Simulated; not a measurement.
# Sn_Ga in GaP by r²SCAN and HSE06

Sn on a Ga site (Sn_Ga) in GaP (F4̄3m), in a supercell of 54 atoms, run with r²SCAN and with HSE06, both on r²SCAN geometries. Chemical potentials are those of the pure elements in each functional. For Ga that is the Ga-rich limit. Other conditions shift all charge states alike, by an amount that depends on the compounds of Sn too. Each panel has its own valence edge at zero. The table lists the levels that lie inside the gap in both.

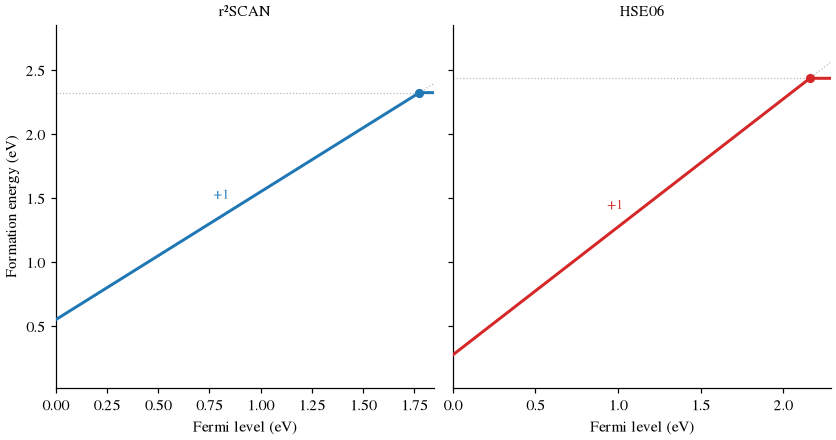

| level above the valence edge (eV) | r²SCAN | HSE06 |
| --- | --- | --- |
| ε(+1/0) | 1.77 | 2.16 |
| gap | 1.85 | 2.29 |

The gap opens from 1.85 eV in r²SCAN to 2.29 eV in HSE06. Through the gap the lowest state goes +1 → 0 in both. ε(+1/0) moves up by 0.39 eV, counted from each one's valence edge. Under these conditions the neutral defect costs 2.32 eV in r²SCAN and 2.44 eV in HSE06. Charge states from +1 to −1 were run. Charges whose carriers would sit in a band of the host aren't drawn. Levels within about 0.2 eV of a band edge can't be told from shallow ones in a cell of 54 atoms. Dotted lines continue the other charge states.

Unless a measurement is named, the values are calculated.

Measured cost of this study's runs, whether or not they are used above, on shared hosts:

| run | level | formula | atoms | charge | k-mesh | cutoff | hardware | runs | wall time |
| --- | --- | --- | --- | --- | --- | --- | --- | --- | --- |
| cell relaxation | r2SCAN | GaP | 2 | 0 | 9×9×9 | 500 eV | 1 × NVIDIA GB200 (shared by up to 2 runs) with 32 threads of Arm Neoverse V2 | 1 | 1.5 s |
| SCF | r2SCAN | GaP | 2 to 54 | 0 | 1×1×1 to 9×9×9 | 500 eV | 1 × NVIDIA GB200 (shared by up to 2 runs) with 32 threads of Arm Neoverse V2 | 3 | 1 to 1.9 s each |
| relaxation of atoms | r2SCAN | Ga26SnP27; GaP | 2 to 54 | -1 to +1 | 2×2×2 to 6×6×6 | 500 eV | 1 × NVIDIA GB200 (shared by up to 2 runs) with 32 threads of Arm Neoverse V2 | 3 | 3.1 to 11 s each |
| relaxation of atoms | r2SCAN, spin-polarised | Ga26SnP27 | 54 | 0 | 2×2×2 | 500 eV | 1 × NVIDIA GB200 (shared by up to 2 runs) with 32 threads of Arm Neoverse V2 | 1 | 19 s |
| SCF, from a saved state | r2SCAN | Ga26SnP27 | 54 | -1 to +1 | 2×2×2 | 500 eV | 1 × NVIDIA GB200 (shared by up to 2 runs) with 32 threads of Arm Neoverse V2 | 2 | 3 to 3.2 s each |
| SCF and fields at the nuclei, from a saved state | r2SCAN, spin-polarised | Ga26SnP27 | 54 | 0 | 2×2×2 | 500 eV | 1 × NVIDIA GB200 (shared by up to 2 runs) with 32 threads of Arm Neoverse V2 | 1 | 7.4 s |
| SCF and bands | r2SCAN | GaP | 2 | 0 | 6×6×6 | 500 eV | 1 × NVIDIA GB200 (shared by up to 2 runs) with 32 threads of Arm Neoverse V2 | 1 | 3.3 s |
| place-levels (post-processing) | r2SCAN | Ga26SnP27 | 54 | 0 | – | – | 32 threads of Arm Neoverse V2 | 1 | 0.16 s |
| SCF | HSE06 | Ga26SnP27; GaP | 2 to 54 | -1 to +1 | 2×2×2 to 6×6×6 | 420 eV | 1 × NVIDIA GB200 (shared by up to 2 runs) with 32 threads of Arm Neoverse V2 | 4 | 4.7 to 27 s each |
| SCF and fields at the nuclei | HSE06, spin-polarised | Ga26SnP27 | 54 | 0 | 2×2×2 | 420 eV | 1 × NVIDIA GB200 (shared by up to 2 runs) with 32 threads of Arm Neoverse V2 | 1 | 47 s |
| place-levels (post-processing) | HSE06 | Ga26SnP27 | 54 | 0 | – | – | 32 threads of Arm Neoverse V2 | 1 | 0.21 s |

Each time is that of one step. Some steps read the files of earlier runs, which need not all be listed here.
